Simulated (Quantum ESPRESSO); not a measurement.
# Run report: Pd, phonon calculation (part 2 of 2)

Pd (Im-3m, 1 atom in the cell); Kohn-Sham DFT of a periodic cell, LDA, DFT+U, JTH 2.0 LDA, no spin polarisation (Quantum ESPRESSO 7.5); cutoff 489.81 eV, 12×12×12 k-mesh, Gaussian smearing of 0.136 eV. The structure derives from a Materials Project entry.

Geometry of the input (Å; fractional positions):
```
-1.5723  1.5723  1.5723
1.5723  -1.5723  1.5723
1.5723  1.5723  -1.5723
Pd 0.0000  0.0000  0.0000
```

The program's output, continued
```
   -60.5232 -26.2156 -26.1991 -26.1896  15.6018  16.2237  16.4029  16.6046
    18.5490  18.6892  41.2025  41.4027  41.6899  47.5169  48.1666  49.4986
    50.8630  53.3946

          k = 0.1443 0.1443 0.0000 (   380 PWs)   bands (ev):

   -60.5144 -26.2852 -26.2244 -26.1892  15.3985  15.8878  17.1745  17.3276
    18.3574  18.7295  40.0327  41.0045  42.5413  46.4197  46.4465  46.9795
    51.3766  55.1743

          k = 0.2165 0.2165 0.0000 (   382 PWs)   bands (ev):

   -60.5027 -26.3779 -26.2575 -26.1888  14.5767  15.4436  18.3148  18.3923
    18.7477  18.8028  37.3917  39.7744  43.7199  44.2860  46.1064  47.2417
    51.1408  55.8309

          k = 0.2887 0.2887 0.0000 (   368 PWs)   bands (ev):

   -60.4910 -26.4686 -26.2888 -26.1884  13.6243  15.0160  18.4783  18.8998
    19.5737  20.6580  34.2322  38.4279  41.8970  44.9165  46.4625  49.3348
    50.0925  56.9641

          k = 0.3608 0.3608 0.0000 (   382 PWs)   bands (ev):

   -60.4822 -26.5341 -26.3106 -26.1881  12.9063  14.7098  18.6357  18.9848
    20.5396  22.6655  31.3670  37.4881  40.1968  45.7653  46.9338  49.0195
    52.1826  58.4244

          k =-0.4330-0.4330 0.0000 (   384 PWs)   bands (ev):

   -60.4789 -26.5579 -26.3182 -26.1880  12.6452  14.5994  18.7009  19.0190
    20.9220  23.7750  29.9586  37.1566  39.5725  46.0678  47.2464  48.4981
    55.2063  55.9660

          k = 0.1443 0.0722 0.0722 (   379 PWs)   bands (ev):

   -60.5172 -26.2638 -26.2093 -26.1962  15.6897  16.1813  16.2465  17.3680
    18.3385  18.7785  40.6449  41.2628  42.0588  45.8865  46.8043  48.4904
    51.7395  53.7380

          k = 0.2165 0.1443 0.0722 (   377 PWs)   bands (ev):

   -60.5069 -26.3417 -26.2396 -26.1989  15.1915  15.7210  16.9260  18.1861
    18.5360  19.1491  38.9160  40.0570  42.8595  43.8604  46.6484  48.2519
    52.0555  54.2789

          k = 0.2887 0.2165 0.0722 (   379 PWs)   bands (ev):

   -60.4952 -26.4291 -26.2771 -26.1994  14.2953  15.2527  17.9221  18.3014
    18.9810  20.6592  35.8919  38.7386  41.6829  44.2338  47.7761  48.0119
    51.6929  55.4221

          k = 0.3608 0.2887 0.0722 (   381 PWs)   bands (ev):

   -60.4848 -26.5045 -26.3085 -26.1997  13.4408  14.8894  18.3738  18.7093
    19.5795  22.5807  32.7714  37.6324  40.0362  45.3102  47.8306  48.8023
    51.9634  56.9432

          k = 0.4330 0.3608 0.0722 (   380 PWs)   bands (ev):

   -60.4787 -26.5480 -26.3258 -26.1998  12.9415  14.6890  18.6037  18.7546
    20.2666  24.3139  30.3624  37.0082  39.0412  45.9803  48.0561  48.4475
    54.1768  56.9954

          k = 0.2887 0.1443 0.1443 (   381 PWs)   bands (ev):

   -60.4966 -26.4102 -26.2700 -26.2126  14.8835  15.5136  16.7919  18.1273
    18.9816  20.8263  37.5177  37.7767  41.6097  43.4690  47.5258  49.7712
    53.3905  53.7561

          k = 0.3608 0.2165 0.1443 (   382 PWs)   bands (ev):

   -60.4861 -26.4749 -26.3139 -26.2186  14.2993  15.1114  17.2548  18.3088
    19.2442  22.8675  34.4708  36.5143  40.1405  44.3163  48.1750  50.2857
    53.3432  54.8718

          k = 0.4330 0.2887 0.1443 (   385 PWs)   bands (ev):

   -60.4782 -26.5222 -26.3493 -26.2211  13.7091  14.8863  17.6486  18.5704
    19.5691  24.9617  31.5543  35.5973  39.1687  45.2250  47.9456  50.4441
    54.1547  56.2508

          k = 0.5052 0.3608 0.1443 (   385 PWs)   bands (ev):

   -60.4753 -26.5397 -26.3624 -26.2218  13.4766  14.8167  17.7815  18.6487
    19.7792  26.2870  29.9241  35.2405  38.8241  45.7179  47.5695  50.5019
    55.4643  56.2491

          k = 0.4330 0.2165 0.2165 (   382 PWs)   bands (ev):

   -60.4779 -26.5037 -26.3681 -26.2301  14.2972  15.0138  16.8582  18.4890
    19.3808  25.1824  32.9712  33.9488  39.5608  44.6598  47.7861  52.7107
    53.4869  55.3497

          k = 0.5052 0.2887 0.2165 (   384 PWs)   bands (ev):

   -60.4732 -26.5127 -26.4116 -26.2347  14.1506  15.0753  16.6713  18.7442
    19.4138  27.4656  30.6929  32.8546  39.3097  45.3153  46.9489  53.0936
    55.3348  55.8847

          k = 0.5774 0.2887 0.2887 (   378 PWs)   bands (ev):

   -60.4713 -26.4732 -26.4732 -26.2387  14.3139  15.7320  15.7320  19.0916
    19.0916  30.0204  30.0204  30.5402  39.4603  45.9186  45.9186  54.7824
    55.5430  56.7508

          k = 0.1443 0.1443 0.1443 (   381 PWs)   bands (ev):

   -60.5095 -26.3309 -26.2107 -26.2107  15.7715  15.7715  15.9881  18.5497
    18.5497  18.8421  39.9327  39.9327  42.6223  42.8053  48.6548  48.6548
    52.5019  52.5020

          k = 0.2165 0.2165 0.1443 (   376 PWs)   bands (ev):

   -60.4991 -26.4053 -26.2490 -26.2129  15.0686  15.3168  16.6657  18.4931
    18.7500  20.6434  37.5618  38.7668  40.2727  43.6718  49.6279  50.1226
    51.5051  53.6330

          k = 0.2887 0.2887 0.1443 (   374 PWs)   bands (ev):

   -60.4884 -26.4745 -26.2940 -26.2150  14.1919  14.9270  17.7031  18.6008
    18.9030  22.6097  34.3684  37.6132  38.7692  44.9502  49.6051  50.5592
    51.0410  55.3890

          k = 0.3608 0.3608 0.1443 (   376 PWs)   bands (ev):

   -60.4805 -26.5247 -26.3282 -26.2166  13.5191  14.6684  18.6742  18.7366
    19.0009  24.5743  31.4426  36.8075  37.7093  45.9856  49.2007  49.7316
    52.8578  57.3504

          k = 0.4330 0.4330 0.1443 (   380 PWs)   bands (ev):

   -60.4776 -26.5432 -26.3408 -26.2172  13.2708  14.5781  18.7944  19.0351
    19.0848  25.7521  29.9056  36.5217  37.2966  46.3682  49.0393  49.4696
    54.5377  56.6373

          k =-0.0000-0.0000 0.1443 (   377 PWs)   bands (ev):

   -60.5200 -26.2216 -26.2088 -26.2088  15.8438  16.3612  16.3612  16.6050
    18.2333  18.9109  40.8074  41.9220  41.9220  45.1540  48.7539  48.7539
    51.2969  53.8472

          k = 0.2887 0.2165 0.2165 (   374 PWs)   bands (ev):

   -60.4897 -26.4611 -26.2790 -26.2346  14.7947  15.0995  16.6326  18.5892
    18.9058  22.6955  36.0318  36.4632  38.2278  44.7570  50.4404  51.3747
    52.5622  53.9962

          k = 0.3608 0.2887 0.2165 (   384 PWs)   bands (ev):

   -60.4814 -26.5004 -26.3293 -26.2436  14.3288  14.8360  17.1440  18.7185
    19.0565  24.8195  33.0326  35.2821  37.2866  45.9234  49.8919  51.3256
    52.7202  56.6589

          k = 0.4330 0.3608 0.2165 (   381 PWs)   bands (ev):

   -60.4765 -26.5194 -26.3658 -26.2473  13.9744  14.6981  17.6118  18.8456
    19.1332  26.8193  30.4751  34.6344  36.7877  46.7208  49.2509  51.3920
    53.8723  57.6057

          k = 0.0000-0.0722 0.2165 (   378 PWs)   bands (ev):

   -60.5114 -26.2857 -26.2344 -26.2123  15.6762  16.1157  16.9098  17.2617
    17.8470  19.2738  40.0501  41.1746  42.4236  44.2557  47.0399  47.1162
    52.9005  54.3630

          k = 0.4330 0.2887 0.2887 (   380 PWs)   bands (ev):

   -60.4761 -26.5002 -26.3851 -26.2609  14.3052  15.0987  16.6684  18.8562
    19.1346  27.1074  31.8293  32.7260  36.8316  46.8563  49.1236  53.0610
    53.3613  58.2090

          k = 0.5052 0.3608 0.2887 (   377 PWs)   bands (ev):

   -60.4742 -26.4870 -26.4215 -26.2658  14.2573  15.2852  16.4743  18.9622
    19.1113  29.0409  30.1011  31.9779  36.6950  47.4544  48.5207  53.5675
    55.1641  56.0644

          k = 0.0000-0.1443 0.2887 (   379 PWs)   bands (ev):

   -60.4998 -26.3769 -26.2681 -26.2115  14.8488  15.7011  17.4889  18.0589
    18.3300  20.0171  37.5631  39.7248  42.2842  45.2594  45.8364  46.6096
    53.2669  54.9882

          k = 0.0722-0.0722 0.2887 (   380 PWs)   bands (ev):

   -60.5014 -26.3481 -26.2635 -26.2286  15.4204  16.0683  16.8001  17.5307
    18.1961  20.0954  39.1646  39.2549  42.4481  43.7444  45.7536  48.0325
    53.7807  54.7793

          k =-0.0000-0.2165 0.3608 (   381 PWs)   bands (ev):

   -60.4881 -26.4666 -26.2998 -26.2107  13.8881  15.2956  17.6611  18.4859
    19.5219  21.5321  34.3845  38.5367  40.8225  46.0293  46.0935  47.4696
    52.7521  56.2304

          k = 0.0722-0.1443 0.3608 (   379 PWs)   bands (ev):

   -60.4897 -26.4284 -26.3018 -26.2324  14.7192  15.6130  16.9849  17.8349
    19.0459  21.5423  36.1778  38.0711  41.5592  43.6158  46.5062  48.9211
    54.0883  54.6532

          k = 0.0000-0.2887 0.4330 (   385 PWs)   bands (ev):

   -60.4793 -26.5315 -26.3218 -26.2102  13.1659  15.0062  17.9238  18.5389
    20.5008  23.4772  31.4664  37.7027  39.3834  46.6264  46.7079  47.9567
    53.1338  58.5617

          k = 0.0722-0.2165 0.4330 (   388 PWs)   bands (ev):

   -60.4795 -26.4999 -26.3346 -26.2328  13.8895  15.3468  17.0738  18.2367
    19.8360  23.5036  33.0449  37.0175  40.0907  44.5885  47.0145  49.4702
    53.3967  55.7127

          k = 0.1443-0.1443 0.4330 (   384 PWs)   bands (ev):

   -60.4795 -26.4786 -26.3504 -26.2420  14.6864  15.0915  16.7801  17.9643
    19.4937  23.5973  34.5488  35.5231  41.5452  42.7832  46.9287  51.6246
    53.3912  53.8991

          k =-0.8660-0.3608-0.3608 (   384 PWs)   bands (ev):

   -60.4760 -26.5552 -26.3295 -26.2100  12.9021  14.9013  18.1041  18.4642
    20.8891  24.6616  29.9584  37.4084  38.8192  46.8298  47.2116  47.7096
    53.9420  57.7702

          k =-0.7939-0.2887-0.3608 (   384 PWs)   bands (ev):

   -60.4734 -26.5417 -26.3527 -26.2327  13.3895  15.2121  17.1898  18.3244
    20.4571  25.4660  30.4638  36.3469  39.2714  45.6989  46.6576  49.6911
    52.9823  57.8499

          k =-0.7217-0.2165-0.3608 (   383 PWs)   bands (ev):

   -60.4718 -26.5145 -26.3925 -26.2446  14.2454  15.1335  16.4483  18.3728
    19.8302  25.8911  31.9256  34.2117  40.8978  43.7105  46.4064  52.2835
    52.8869  55.3440

          k =-0.7217-0.2887-0.2887 (   382 PWs)   bands (ev):

   -60.4690 -26.5277 -26.4086 -26.2451  14.0149  15.2873  16.2430  18.5315
    20.0044  27.5903  30.0216  33.7883  40.6300  45.0332  45.1865  52.1529
    52.6831  58.1285

          k =-0.6495-0.2165-0.2887 (   383 PWs)   bands (ev):

   -60.4673 -26.5034 -26.4515 -26.2480  14.7535  14.9627  15.7091  18.9097
    19.5687  28.4543  31.1694  31.4323  41.9111  43.6589  44.9483  52.2147
    54.3051  56.5613

          k = 0.2887 0.2887 0.2887 (   378 PWs)   bands (ev):

   -60.4825 -26.4916 -26.2880 -26.2880  14.8446  14.8446  16.4972  18.8814
    18.8814  24.8047  34.4232  35.4146  35.4146  46.3322  51.6190  51.6703
    51.6703  56.4922

          k = 0.3608 0.3608 0.2887 (   378 PWs)   bands (ev):

   -60.4771 -26.4975 -26.3502 -26.2946  14.7083  14.7212  16.6675  18.9483
    19.0261  26.9601  31.9364  34.1798  34.7416  47.8151  50.9104  52.0998
    52.1523  58.1684

          k = 0.4330 0.4330 0.2887 (   376 PWs)   bands (ev):

   -60.4752 -26.4917 -26.3822 -26.2969  14.6035  14.6868  16.8132  18.9866
    19.0676  28.6863  30.0189  33.8029  34.5096  48.4064  50.6270  52.3686
    53.0050  56.2483

          k = 0.0000 0.0000 0.2887 (   390 PWs)   bands (ev):

   -60.5030 -26.3002 -26.2612 -26.2612  16.2142  16.5375  16.5375  17.0435
    17.3137  20.1116  39.9944  41.0339  41.8318  41.8318  47.3345  47.3345
    53.4288  55.4714

          k = 0.4330 0.3608 0.3608 (   379 PWs)   bands (ev):

   -60.4746 -26.4647 -26.3969 -26.3252  14.6817  15.2507  16.0744  19.0362
    19.0724  29.1966  31.1595  31.9568  34.1300  49.4852  50.7795  53.0139
    53.2263  55.5976

          k = 0.0000-0.0722 0.3608 (   385 PWs)   bands (ev):

   -60.4916 -26.3753 -26.2960 -26.2707  15.4841  16.3727  16.4003  17.3389
    18.1957  21.2224  38.0673  39.5503  40.5794  42.1623  47.8498  48.0468
    53.5090  56.0929

          k =-0.0000-0.1443 0.4330 (   383 PWs)   bands (ev):

   -60.4801 -26.4600 -26.3287 -26.2693  14.4671  16.0907  16.2436  17.8693
    19.3893  22.8308  34.8530  38.7530  39.0000  43.1672  48.2416  48.8746
    53.3295  54.8254

          k = 0.0722-0.0722 0.4330 (   384 PWs)   bands (ev):

   -60.4803 -26.4315 -26.3371 -26.2881  15.2886  15.3109  16.8255  17.4214
    18.9733  22.7131  36.5163  37.3007  40.9228  41.0432  48.2074  50.4541
    53.0455  53.6506

          k = 0.0000-0.2165 0.5052 (   384 PWs)   bands (ev):

   -60.4716 -26.5222 -26.3512 -26.2677  13.7149  15.8528  16.3121  18.0348
    20.3962  24.8923  31.7929  37.6825  38.1941  44.3112  48.3947  49.1787
    51.4387  57.1007

          k = 0.0722-0.1443 0.5052 (   387 PWs)   bands (ev):

   -60.4704 -26.4905 -26.3740 -26.2894  14.3725  15.3008  16.4988  17.9704
    19.8179  24.7006  33.5953  35.8739  40.0404  42.2815  48.1128  50.9783
    51.7012  54.6789

          k =-0.8660-0.2887-0.2887 (   380 PWs)   bands (ev):

   -60.4684 -26.5449 -26.3592 -26.2672  13.4418  15.7658  16.3749  18.0423
    20.8000  26.3672  29.9847  37.1643  38.0011  44.9397  48.4338  48.9074
    50.9427  59.2672

          k =-0.7939-0.2165-0.2887 (   387 PWs)   bands (ev):

   -60.4646 -26.5266 -26.3941 -26.2885  13.8436  15.4598  16.1568  18.2181
    20.4326  26.9479  30.7536  35.0782  39.5762  43.6055  47.1431  50.0006
    51.7023  57.4885

          k =-0.7217-0.1443-0.2887 (   392 PWs)   bands (ev):

   -60.4632 -26.5056 -26.4270 -26.2918  14.3675  14.7604  16.2156  18.6405
    19.9790  27.0262  32.3820  33.0481  41.5911  41.7525  46.5096  49.9089
    53.8081  55.5799

          k =-0.7217-0.2165-0.2165 (   387 PWs)   bands (ev):

   -60.4605 -26.5062 -26.4527 -26.2914  14.2225  14.7990  15.9724  19.0274
    19.9774  29.1918  30.3074  32.3185  41.4910  43.0201  44.9451  49.7551
    53.8497  57.9788

          k = 0.4330 0.4330 0.4330 (   360 PWs)   bands (ev):

   -60.4741 -26.4011 -26.4011 -26.4011  15.3267  15.3267  15.3267  19.0841
    19.0841  30.6552  31.6962  31.6962  31.6962  52.4502  52.4502  52.4504
    53.3415  53.3415

          k = 0.0000 0.0000 0.4330 (   378 PWs)   bands (ev):

   -60.4806 -26.3889 -26.3321 -26.3321  15.4612  15.5666  17.1556  17.1556
    18.3128  22.5000  38.7213  38.8126  38.8126  39.6047  49.9802  49.9802
    52.4196  53.2933

          k =-0.0000-0.0722 0.5052 (   393 PWs)   bands (ev):

   -60.4694 -26.4500 -26.3657 -26.3431  14.5813  15.0365  17.2442  17.7220
    19.2450  24.1236  35.5460  37.0939  38.8098  40.4432  50.3526  50.5523
    51.3964  53.5210

          k = 0.0000-0.1443 0.5774 (   387 PWs)   bands (ev):

   -60.4613 -26.5042 -26.3887 -26.3400  13.8615  14.7733  17.1206  18.0800
    20.2569  26.2512  32.3571  35.7659  38.6794  41.8814  47.8306  50.1147
    51.8256  56.2413

          k = 0.0722-0.0722 0.5774 (   391 PWs)   bands (ev):

   -60.4600 -26.4809 -26.4074 -26.3540  14.0141  14.3746  17.4188  18.4098
    19.8438  25.9917  34.0625  34.5627  39.6980  40.2481  47.4664  50.3528
    53.7028  54.5640

          k =-0.8660-0.2165-0.2165 (   392 PWs)   bands (ev):

   -60.4583 -26.5244 -26.3967 -26.3384  13.5946  14.7016  17.0639  18.1773
    20.6789  28.1435  30.1084  35.2466  38.6295  42.8222  46.5206  49.9254
    51.8775  58.1043

          k =-0.7939-0.1443-0.2165 (   389 PWs)   bands (ev):

   -60.4546 -26.5032 -26.4334 -26.3520  13.6176  14.0770  17.3351  18.9120
    20.3415  28.3292  31.3179  33.4908  39.8309  41.5656  45.1109  50.0688
    53.7439  57.4222

          k =-0.7217-0.1443-0.1443 (   391 PWs)   bands (ev):

   -60.4522 -26.4788 -26.4788 -26.3509  13.6781  13.6781  17.2921  19.8652
    19.8652  30.7634  30.7634  31.0076  41.2765  41.2765  43.4318  49.9408
    54.4178  59.7418

          k =-0.0000-0.0000 0.5774 (   394 PWs)   bands (ev):

   -60.4589 -26.4497 -26.3998 -26.3998  13.8989  14.2085  18.3194  18.3194
    19.3504  25.6161  35.3058  35.3058  38.3150  39.5384  47.2775  51.4588
    54.1486  54.1486

          k = 0.0000-0.0722 0.6495 (   390 PWs)   bands (ev):

   -60.4512 -26.4809 -26.4229 -26.4059  13.3299  13.6086  18.5711  18.8877
    20.1286  27.5749  32.8765  33.9292  38.9237  40.0572  44.6097  50.9247
    55.0871  56.6678

          k =-0.8660-0.1443-0.1443 (   390 PWs)   bands (ev):

   -60.4484 -26.4966 -26.4310 -26.4030  13.1146  13.4035  18.5685  19.0871
    20.5592  29.7259  30.4320  33.3871  39.1075  41.1586  42.9507  50.6922
    55.0388  58.2366

          k =-0.7939-0.0722-0.1443 (   384 PWs)   bands (ev):

   -60.4462 -26.4808 -26.4553 -26.4089  12.9878  13.1044  18.7652  19.7627
    20.3274  29.6078  31.8905  31.9956  39.9272  40.0797  42.1910  50.7193
    56.0497  58.8214

          k = 0.0000 0.0000 0.7217 (   382 PWs)   bands (ev):

   -60.4440 -26.4651 -26.4459 -26.4459  12.7565  12.8798  19.7225  19.7225
    20.1431  29.1116  32.4881  32.4881  38.8914  39.6277  42.0034  50.8443
    58.3974  58.3974

          k =-0.8660-0.0722-0.0722 (   380 PWs)   bands (ev):

   -60.4413 -26.4719 -26.4539 -26.4466  12.5599  12.6033  19.8850  20.0487
    20.4728  30.8765  30.9688  31.9105  39.3135  40.0648  40.2377  50.7142
    58.5626  59.6232

          k =-0.8660-0.8660-0.8660 (   370 PWs)   bands (ev):

   -60.4388 -26.4619 -26.4619 -26.4619  12.3361  12.3361  20.4412  20.4412
    20.4412  31.3115  31.3115  31.3115  38.8176  39.6781  39.6781  50.6286
    60.6900  60.6901

     the Fermi energy is    20.3956 ev

!    total energy              =    -502.38170742 Ry
     total all-electron energy =      -502.381707 Ry
     estimated scf accuracy    <          1.9E-10 Ry
     smearing contrib. (-TS)   =      -0.00075099 Ry
     internal energy E=F+TS    =    -502.38095644 Ry

     The total energy is F=E-TS. E is the sum of the following terms:
     one-electron contribution =     -86.54048343 Ry
     hartree contribution      =      31.12878480 Ry
     xc contribution           =     -23.65879546 Ry
     ewald contribution        =    -198.42477523 Ry
     Hubbard energy            =       0.09021545 Ry
     one-center paw contrib.   =    -224.97590257 Ry

     convergence has been achieved in  11 iterations

     Forces acting on atoms (cartesian axes, Ry/au):

     atom    1 type  1   force =     0.00000000    0.00000000    0.00000000

     Total force =     0.000000     Total SCF correction =     0.000000

     Computing stress (Cartesian axis) and pressure

          total   stress  (Ry/bohr**3)                   (kbar)     P=     -234.57
  -0.00159455   0.00000000   0.00000000         -234.57        0.00        0.00
   0.00000000  -0.00159455   0.00000000            0.00     -234.57        0.00
   0.00000000   0.00000000  -0.00159455            0.00        0.00     -234.57

=------------------------------------------------------------------------------=
   JOB DONE.
=------------------------------------------------------------------------------=
```

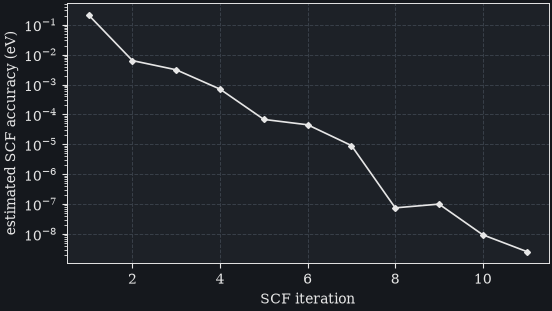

Fig. 1: Convergence of the self-consistent field: estimated SCF accuracy against the iteration. The field takes 11 iterations in all.

The LDA+U phonon run behind this took 4.1 min of wall time on one thread of Arm Neoverse V1. The host was shared with other jobs.
